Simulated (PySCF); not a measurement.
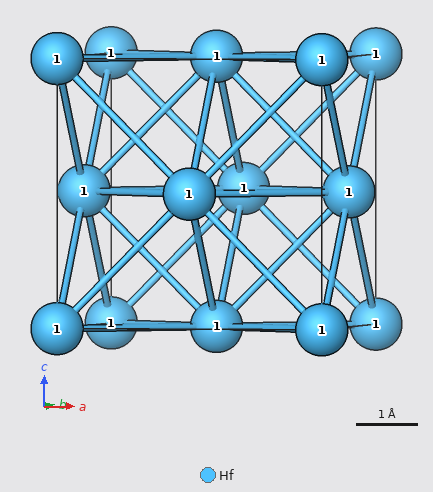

Figure 1. The input geometry (ball-and-stick view of the cell 4 times as large as that of the calculation, set on its symmetry axes, seen at an oblique angle; atoms are numbered from 1 in the order of the input). An atom can appear more than once, as a periodic image. Near neighbours in the periodic cell (some may lie outside the picture): Hf has 12 Hf at 3.14 Å.

Band-structure run of Hf

Hf (Fm-3m, 1 atom in the cell), computed with Kohn-Sham DFT of a periodic cell in Gaussian orbitals, r2SCAN, DZVP-MOLOPT-SR/GTH-PBE, no spin polarisation (PySCF 2.14.0).

The structure derives from an entry of the Crystallography Open Database. It belongs to a series of runs on one base structure; here: functional = r2SCAN.

### Input file
```python
import json
import numpy as np
from pyscf.pbc import gto, scf, dft, df

cell = gto.Cell()
cell.a = '''
  0.0000000000    2.2200000000    2.2200000000
  2.2200000000    0.0000000000    2.2200000000
  2.2200000000    2.2200000000    0.0000000000'''
cell.atom = '''
Hf   0.0000000000    0.0000000000    0.0000000000'''
cell.unit = 'A'
cell.basis = 'DZVP-MOLOPT-SR-GTH-q12'
cell.pseudo = 'GTH-PBE-q12'
cell.ke_cutoff = 80  # hartree
cell.exp_to_discard = 0.02
cell.precision = 1e-08
cell.space_group_symmetry = True
cell.symmorphic = False
cell.max_memory = 5880  # MB
cell.verbose = 4
cell.build()

res = {}
kpts = cell.make_kpts([4, 4, 4], space_group_symmetry=True, time_reversal_symmetry=True)
cell.space_group_symmetry = False  # the mesh holds the operations; no search on the supercells of the integral code
mf = dft.KRKS(cell, kpts, xc='r2scan')
mf = mf.multigrid_numint()
mf = mf.smearing(sigma=0.00183747, method='fermi')  # hartree
mf.conv_tol = 1e-07
mf.max_cycle = 60

mf.kernel()
res.update(converged=bool(mf.converged), e_tot=mf.e_tot, nelec=cell.nelectron, nao=cell.nao, mesh=list(map(int, cell.mesh)), a=cell.lattice_vectors().tolist(), coords=cell.atom_coords().tolist(),
           mo_energy=[np.real(x).tolist() for x in mf.mo_energy], mo_occ=[np.real(x).tolist() for x in mf.mo_occ])
res.update(e_free=mf.e_free, e_zero=mf.e_zero)
res.update(kpts=kpts.kpts_scaled_ibz.tolist(), weights=kpts.weights_ibz.tolist())
res['parts'] = {k: float(np.real(v)) for k, v in mf.scf_summary.items() if np.isscalar(v)}
json.dump(res, open('results.json', 'w'))
if not mf.converged:
    raise SystemExit('SCF not converged')

print('levels (eV)')
for i, kp in enumerate(res['kpts'][:40]):
    print('k %7.4f %7.4f %7.4f  ' % tuple(kp), ' '.join('%.3f' % (x * 27.211386) for x in res['mo_energy'][i][:11]))

mf = mf.to_khf()  # unfold to the whole mesh
kpts = mf.kpts
# Mulliken populations
dm, s = np.asarray(mf.make_rdm1()), np.asarray(mf.get_ovlp())
sites = cell.aoslice_by_atom()[:, 2:]
tot = np.einsum('kij,kji->i', dm, s).real / len(kpts)
res['mulliken'] = [cell.atom_charge(i) - tot[a0:a1].sum() for i, (a0, a1) in enumerate(sites)]
print('Mulliken charges', np.round(res['mulliken'], 5))

scaled = np.array([[0.0, 0.0, 0.0], [0.1, 0.0, 0.1], [0.2, 0.0, 0.2], [0.3, 0.0, 0.3], [0.4, 0.0, 0.4], [0.5, 0.0, 0.5], [0.5, 0.125, 0.625], [0.5, 0.25, 0.75], [0.375, 0.375, 0.75], [0.3125, 0.3125, 0.625], [0.25, 0.25, 0.5], [0.1875, 0.1875, 0.375], [0.125, 0.125, 0.25], [0.0625, 0.0625, 0.125], [0.0, 0.0, 0.0], [0.1, 0.1, 0.1], [0.2, 0.2, 0.2], [0.3, 0.3, 0.3], [0.4, 0.4, 0.4], [0.5, 0.5, 0.5], [0.53125, 0.4375, 0.53125], [0.5625, 0.375, 0.5625], [0.59375, 0.3125, 0.59375], [0.625, 0.25, 0.625], [0.5625, 0.25, 0.6875], [0.5, 0.25, 0.75], [0.5, 0.3, 0.7], [0.5, 0.35, 0.65], [0.5, 0.4, 0.6], [0.5, 0.45, 0.55], [0.5, 0.5, 0.5], [0.475, 0.475, 0.55], [0.45, 0.45, 0.6], [0.425, 0.425, 0.65], [0.4, 0.4, 0.7], [0.375, 0.375, 0.75], [0.625, 0.25, 0.625], [0.583333, 0.166667, 0.583333], [0.541667, 0.083333, 0.541667], [0.5, 0.0, 0.5]])  # GXWKGLUWLK,UX
e_kn = mf.get_bands(cell.get_abs_kpts(scaled))[0]
res.update(band_k=np.asarray(scaled).tolist(), bands=np.asarray(e_kn).real.tolist())
for kp, e in zip(scaled, np.asarray(e_kn).real):
    print('k %7.4f %7.4f %7.4f  ' % tuple(kp), ' '.join('%8.3f' % (x * 27.211386) for x in e[:12]))
res['done'] = True
json.dump(res, open('results.json', 'w'))
```

Hardware: 4 threads of Intel Xeon (Granite Rapids), 32 GiB of memory available, shared host.

Run as:
```bash
OMP_NUM_THREADS=4 python -u run.py > log
```

### Output
```
Discarded 0 diffused primitive functions, 0 contracted functions

PySCF version 2.14.0

[INPUT] verbose = 4
[INPUT] num. atoms = 1
[INPUT] num. electrons = 12
[INPUT] charge = 0
[INPUT] spin (= nelec alpha-beta = 2S) = 0
[INPUT] symmetry False subgroup None
[INPUT] Mole.unit = A
[INPUT] Symbol           X                Y                Z      unit          X                Y                Z       unit  Magmom
[INPUT]  1 Hf     0.000000000000   0.000000000000   0.000000000000 AA    0.000000000000   0.000000000000   0.000000000000 Bohr   0.0

nuclear repulsion = -39.3438571594448
number of shells = 4
number of NR pGTOs = 96
number of NR cGTOs = 26
basis = DZVP-MOLOPT-SR-GTH-q12
ecp = {}
lattice vectors  a1 [0.000000000, 4.195191997, 4.195191997]
                 a2 [4.195191997, 0.000000000, 4.195191997]
                 a3 [4.195191997, 4.195191997, 0.000000000]
dimension = 3
low_dim_ft_type = None
Cell volume = 147.668
exp_to_discard = 0.02
rcut = 33.84147519921869 (nimgs = [7 7 7])
precision = 1e-08
pseudo = GTH-PBE-q12
ke_cutoff = 80
    = [25 25 25] mesh (15625 PWs)
[Cell] Point group symbol:  m-3m
time reversal: False
k-points in IBZ                         weights
  0:  0.000000,  0.000000,  0.000000    1/64
  1:  0.500000,  0.500000,  0.000000    3/64
  2:  0.500000,  0.500000,  0.500000    4/64
  3:  0.750000,  0.500000,  0.250000    6/64
  4:  0.750000,  0.750000,  0.000000    6/64
  5:  0.750000,  0.750000,  0.250000    24/64
  6:  0.750000,  0.750000,  0.500000    12/64
  7:  0.750000,  0.750000,  0.750000    8/64

******** <class 'pyscf.pbc.scf.smearing.SmearingKsymAdaptedKRKS'> ********
method = SmearingKsymAdaptedKRKS
initial guess = minao
damping factor = 0
level_shift factor = 0
DIIS = <class 'pyscf.scf.diis.CDIIS'>
diis_start_cycle = 1
diis_space = 8
diis_damp = 0
SCF conv_tol = 1e-07
SCF conv_tol_grad = None
SCF max_cycles = 60
direct_scf = True
direct_scf_tol = 1e-13

******** PBC SCF flags ********
N kpts (BZ) = 64
N kpts (IBZ) = 8
Exchange divergence treatment (exxdiv) = ewald
    madelung (= occupied orbital energy shift) = 0.13661061513696138
    Total energy shift due to Ewald probe charge = -1/2 * Nelec*madelung = -0.819663690822
DF object = <pyscf.pbc.df.fft.FFTDF object>
XC functionals = r2scan
small_rho_cutoff = 0
Uniform grid, mesh = [25 25 25]
Set gradient conv threshold to 0.000316228
nelec by numeric integration = 12.000001578509838
init E= -49.4259738207541
    sigma = 0.00183747  Optimized mu = 0.565018389035  entropy = 0.286421233631
nelec by numeric integration = 11.999999999999973
    Total E(T) = -49.2388203527059  Free energy = -49.2393466431301  E0 = -49.239083497918
cycle= 1 E= -49.2388203527059  delta_E= 0.187  |g|= 0.0908  |ddm|= 8.17
    sigma = 0.00183747  Optimized mu = 0.558640023177  entropy = 0.362385247497
nelec by numeric integration = 11.999999999999982
    Total E(T) = -49.2392428446113  Free energy = -49.2399087166321  E0 = -49.2395757806217
cycle= 2 E= -49.2392428446113  delta_E= -0.000422  |g|= 0.024  |ddm|= 0.807
    sigma = 0.00183747  Optimized mu = 0.56032065322  entropy = 0.376123363002
nelec by numeric integration = 11.999999999999973
    Total E(T) = -49.2392501281539  Free energy = -49.2399412435498  E0 = -49.2395956858518
cycle= 3 E= -49.2392501281539  delta_E= -7.28e-06  |g|= 0.00178  |ddm|= 0.173
    sigma = 0.00183747  Optimized mu = 0.560247120391  entropy = 0.379097548365
nelec by numeric integration = 11.999999999999977
    Total E(T) = -49.2392449794982  Free energy = -49.2399415598704  E0 = -49.2395932696843
cycle= 4 E= -49.2392449794982  delta_E= 5.15e-06  |g|= 5.93e-05  |ddm|= 0.0225
    sigma = 0.00183747  Optimized mu = 0.560251402077  entropy = 0.379288853361
nelec by numeric integration = 11.999999999999982
    Total E(T) = -49.2392446287558  Free energy = -49.2399415606452  E0 = -49.2395930947005
cycle= 5 E= -49.2392446287558  delta_E= 3.51e-07  |g|= 2.12e-06  |ddm|= 0.00117
    sigma = 0.00183747  Optimized mu = 0.560251236262  entropy = 0.379288875097
nelec by numeric integration = 11.999999999999973
    Total E(T) = -49.2392446287237  Free energy = -49.2399415606531  E0 = -49.2395930946884
cycle= 6 E= -49.2392446287237  delta_E= 3.21e-11  |g|= 5.94e-08  |ddm|= 1.6e-05
    sigma = 0.00183747  Optimized mu = 0.560251242477  entropy = 0.379288897815
nelec by numeric integration = 11.999999999999973
    Total E(T) = -49.2392446286817  Free energy = -49.2399415606528  E0 = -49.2395930946673
Extra cycle  E= -49.2392446286817  delta_E= 4.2e-11  |g|= 1.88e-08  |ddm|= 5.52e-07
converged SCF energy = -49.2392446286817
levels (eV)
k  0.0000  0.0000  0.0000   -46.339 -15.632 -15.632 -15.631 7.248 16.758 16.758 16.758 19.950 19.950 34.650
k  0.5000  0.5000  0.0000   -46.230 -16.519 -15.965 -15.964 11.574 12.820 17.676 22.243 22.769 22.769 27.543
k  0.5000  0.5000  0.5000   -46.256 -16.579 -15.754 -15.754 11.136 15.392 16.601 16.601 22.155 22.155 25.713
k  0.7500  0.5000  0.2500   -46.230 -16.249 -16.248 -15.981 13.109 14.617 14.617 18.156 22.776 25.576 26.160
k  0.7500  0.7500  0.0000   -46.286 -16.102 -15.800 -15.800 9.898 14.433 17.140 18.728 18.728 20.964 37.478
k  0.7500  0.7500  0.2500   -46.243 -16.416 -16.006 -15.860 12.338 13.785 15.702 18.673 22.345 22.789 25.303
k  0.7500  0.7500  0.5000   -46.257 -16.316 -16.028 -15.755 11.874 14.728 15.248 18.201 19.401 23.183 28.137
k  0.7500  0.7500  0.7500   -46.299 -16.121 -15.693 -15.693 9.255 15.343 17.202 17.203 19.909 19.909 31.530
Mulliken charges [-0.]
nelec by numeric integration = 11.999999999999973
k  0.0000  0.0000  0.0000    -46.339  -15.632  -15.632  -15.631    7.248   16.758   16.758   16.758   19.950   19.950   34.650   40.055
k  0.1000  0.0000  0.1000    -46.330  -15.726  -15.664  -15.664    7.734   16.213   17.074   17.074   19.254   20.129   36.993   40.060
k  0.2000  0.0000  0.2000    -46.303  -15.963  -15.748  -15.748    9.065   15.041   17.784   18.023   18.023   20.629   39.119   42.948
k  0.3000  0.0000  0.3000    -46.269  -16.235  -15.851  -15.851   10.680   13.885   16.745   19.575   19.575   21.324   35.066   39.956
k  0.4000  0.0000  0.4000    -46.241  -16.442  -15.933  -15.933   11.510   13.095   17.041   21.534   21.534   21.970   29.901   33.652
k  0.5000  0.0000  0.5000    -46.230  -16.519  -15.965  -15.964   11.574   12.820   17.676   22.243   22.769   22.769   27.543   30.990
k  0.5000  0.1250  0.6250    -46.230  -16.441  -16.049  -15.972   12.194   13.278   16.485   20.287   22.773   24.044   25.929   28.690
k  0.5000  0.2500  0.7500    -46.230  -16.249  -16.248  -15.981   13.109   14.617   14.617   18.156   22.776   25.576   26.160   26.161
k  0.3750  0.3750  0.7500    -46.232  -16.367  -16.177  -15.895   12.751   13.471   15.921   19.880   21.689   23.010   25.962   29.081
k  0.3125  0.3125  0.6250    -46.240  -16.303  -16.206  -15.825   13.173   13.949   15.070   18.743   20.587   22.768   28.025   28.839
k  0.2500  0.2500  0.5000    -46.257  -16.316  -16.028  -15.755   11.874   14.728   15.248   18.201   19.401   23.183   28.137   32.756
k  0.1875  0.1875  0.3750    -46.283  -16.182  -15.864  -15.697   10.209   14.959   16.457   18.271   18.321   21.706   31.412   39.037
k  0.1250  0.1250  0.2500    -46.311  -15.948  -15.736  -15.658    8.690   15.629   17.126   17.475   18.837   20.312   35.365   39.424
k  0.0625  0.0625  0.1250    -46.332  -15.724  -15.658  -15.638    7.628   16.392   16.940   16.968   19.583   19.938   36.371   38.935
k  0.0000  0.0000  0.0000    -46.339  -15.632  -15.632  -15.631    7.248   16.758   16.758   16.758   19.950   19.950   34.650   40.055
k  0.1000  0.1000  0.1000    -46.332  -15.728  -15.643  -15.643    7.612   16.419   16.936   16.936   19.772   19.772   36.213   38.763
k  0.2000  0.2000  0.2000    -46.312  -15.973  -15.674  -15.674    8.613   15.686   17.217   17.217   19.662   19.662   33.669   39.997
k  0.3000  0.3000  0.3000    -46.286  -16.266  -15.712  -15.712    9.900   15.110   17.072   17.072   20.379   20.379   29.662   39.339
k  0.4000  0.4000  0.4000    -46.264  -16.494  -15.742  -15.742   10.854   15.141   16.742   16.742   21.554   21.554   26.831   38.328
k  0.5000  0.5000  0.5000    -46.256  -16.579  -15.754  -15.754   11.136   15.392   16.601   16.601   22.155   22.155   25.713   38.044
k  0.5312  0.4375  0.5312    -46.253  -16.553  -15.811  -15.768   11.441   15.042   16.411   16.873   22.055   22.483   25.432   39.221
k  0.5625  0.3750  0.5625    -46.246  -16.479  -15.960  -15.806   12.249   14.313   15.891   17.658   21.807   23.071   25.052   34.962
k  0.5938  0.3125  0.5938    -46.237  -16.380  -16.135  -15.854   13.034   13.636   15.537   18.821   21.568   22.917   25.736   30.832
k  0.6250  0.2500  0.6250    -46.232  -16.367  -16.177  -15.895   12.751   13.471   15.921   19.880   21.689   23.010   25.962   29.081
k  0.5625  0.2500  0.6875    -46.231  -16.335  -16.183  -15.938   12.938   13.766   15.479   18.940   22.198   24.156   25.844   28.313
k  0.5000  0.2500  0.7500    -46.230  -16.249  -16.248  -15.981   13.109   14.617   14.617   18.156   22.776   25.576   26.160   26.161
k  0.5000  0.3000  0.7000    -46.232  -16.300  -16.203  -15.939   13.285   14.127   14.800   18.430   22.004   24.659   25.544   28.622
k  0.5000  0.3500  0.6500    -46.239  -16.399  -16.082  -15.866   13.123   13.771   15.304   18.327   21.387   24.378   24.603   32.078
k  0.5000  0.4000  0.6000    -46.247  -16.492  -15.929  -15.804   12.119   14.438   15.947   17.498   21.735   23.257   24.956   35.996
k  0.5000  0.4500  0.5500    -46.254  -16.556  -15.803  -15.767   11.398   15.089   16.439   16.834   22.060   22.449   25.468   39.489
k  0.5000  0.5000  0.5000    -46.256  -16.579  -15.754  -15.754   11.136   15.392   16.601   16.601   22.155   22.155   25.713   38.044
k  0.4750  0.4750  0.5500    -46.254  -16.562  -15.791  -15.763   11.333   15.159   16.481   16.776   22.090   22.371   25.526   39.365
k  0.4500  0.4500  0.6000    -46.249  -16.513  -15.893  -15.789   11.884   14.621   16.120   17.288   21.916   22.876   25.136   36.855
k  0.4250  0.4250  0.6500    -46.242  -16.440  -16.032  -15.825   12.625   14.010   15.683   18.093   21.698   23.098   25.190   33.144
k  0.4000  0.4000  0.7000    -46.236  -16.364  -16.162  -15.863   13.064   13.568   15.560   19.068   21.545   22.861   25.936   30.207
k  0.3750  0.3750  0.7500    -46.232  -16.367  -16.177  -15.895   12.751   13.471   15.921   19.880   21.689   23.010   25.962   29.081
k  0.6250  0.2500  0.6250    -46.232  -16.367  -16.177  -15.895   12.751   13.471   15.921   19.880   21.689   23.010   25.962   29.081
k  0.5833  0.1667  0.5833    -46.230  -16.449  -16.074  -15.932   12.136   13.188   16.663   20.868   22.265   24.407   24.475   29.606
k  0.5417  0.0833  0.5417    -46.230  -16.501  -15.994  -15.956   11.720   12.919   17.360   21.811   22.639   23.240   26.526   30.254
k  0.5000  0.0000  0.5000    -46.230  -16.519  -15.965  -15.964   11.574   12.820   17.676   22.243   22.769   22.769   27.543   30.990
```

### Key numbers

| quantity | value |
| --- | --- |
| outcome | converged |
| space group (tolerance 0.01 Å) | Fm-3m (225) |
| electrons treated | 12 |
| free energy | −1339.8871 eV |
| total energy | −1339.8681 eV |
| Fermi energy | 15.245 eV |
| gap on the k-point mesh | none (metallic) |
| wall time | 47 s (CPU time 2.8 min) |
| peak memory | 4.7 GiB |

### Notes

Points of doubt noted for this run: coarse mesh. Spin–orbit coupling is left out, which matters for Hf. The k-point mesh is coarse for a cell of this size, so the results may not be converged.
